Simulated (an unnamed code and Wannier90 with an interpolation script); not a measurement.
# What G₀W₀ does to the density of states of InP

InP (space group F4̄3m, No. 216), with a = 5.861 Å. r²SCAN levels and G₀W₀ quasiparticle levels, both computed with the unnamed code and interpolated to a dense mesh through Wannier functions; each level is drawn as a Gaussian (σ = 0.24 eV), and only the bands next to the gap are shown, the empty ones as far up as the interpolation can be trusted.

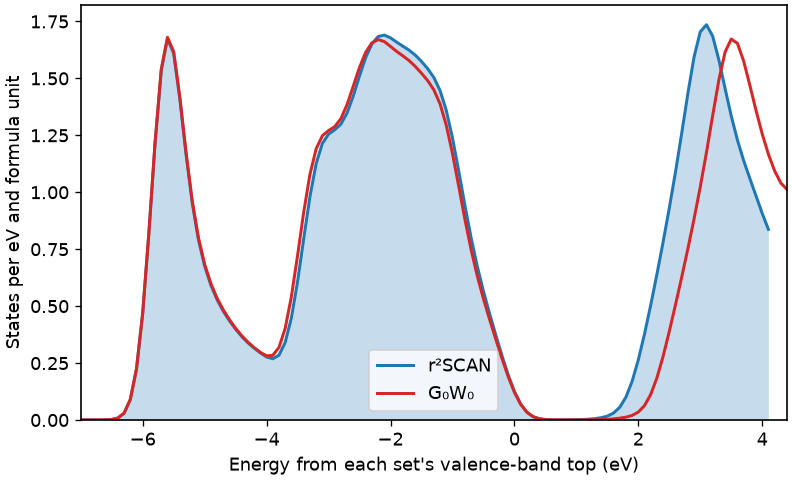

The quasiparticle correction widens the gap from 1.16 to 1.49 eV. The filled bands in the plot are 5.88 eV wide in r²SCAN and 5.88 eV in G₀W₀. The run has no spin–orbit coupling, which matters for In. Basis and mesh are finite, so the G₀W₀ gap isn't fully converged. It also depends on the r²SCAN levels that it starts from.

Measured cost of this study's runs, whether or not they are used above (r2SCAN, InP, 2 atoms), on shared hosts:

| program | run | k-mesh | cutoff | empty bands | screening cutoff | frequencies | hardware | wall time |
| --- | --- | --- | --- | --- | --- | --- | --- | --- |
| unnamed code | G0W0 | 6×6×6 | 500 eV | 231 | 160 eV | contour deformation | 14 threads of Arm Neoverse V2 | 76 s |

Each time is that of one step. Some steps read the files of earlier runs, which need not all be listed here.
